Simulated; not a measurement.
# Which transitions make the dielectric constant of SnSe?

SnSe in the orthorhombic space group Pnma; a = 11.420 Å, b = 4.190 Å and c = 4.460 Å. The program computed the response with LDA, for independent particles, on a mesh of 2 × 6 × 6 k-points, with Gaussian lines of 0.17 eV full width. The field points along the crystal's 4.19 Å period.

All transitions between bands add to the electrons' share of the dielectric constant, ε∞, each weighted by the inverse of its energy.

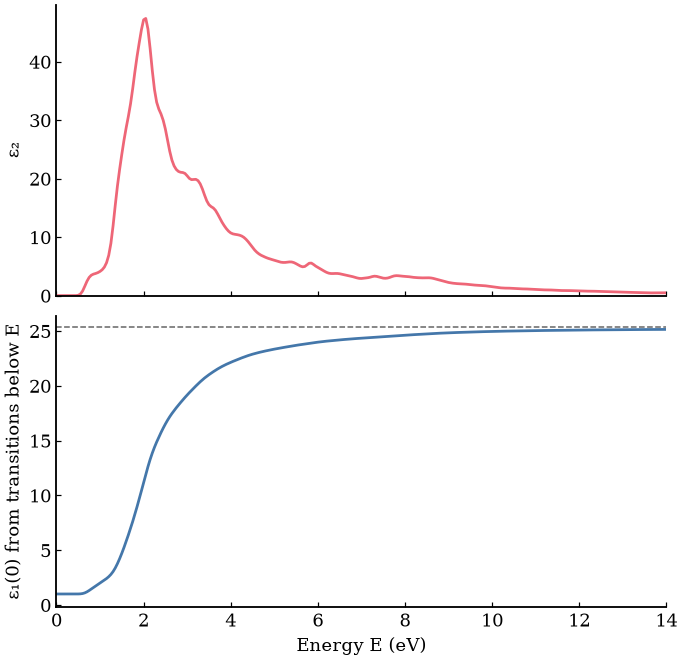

The lower curve adds up the transitions by ε₁(0) = 1 + (2/π) ∫ ε₂(E)/E dE, from zero to the energy on the axis. The dashed line marks where the run's own curve of ε₁ starts, 25.40. Half of what exceeds 1 is reached at 2.1 eV; transitions above 8 eV add 0.78. The integral ends at 25.15, within one per cent of that line. Weighted with E instead of 1/E, the same integral counts electrons: up to 14 eV it comes to 9.0 electrons for each SnSe.

Without local fields ε∞ as a rule comes out larger than with them. Since LDA tends to underestimate gaps, a measured ε∞ is probably lower. Spin–orbit coupling, sizeable for Sn, isn't included.

Cost of the run (SCF and optical response, LDA, SnSe, 8 atoms, k-mesh 2×5×5, cutoff 420 eV, dense mesh 2×6×6): 3.6 min of wall time on 4 threads of Arm Neoverse V1, shared host.
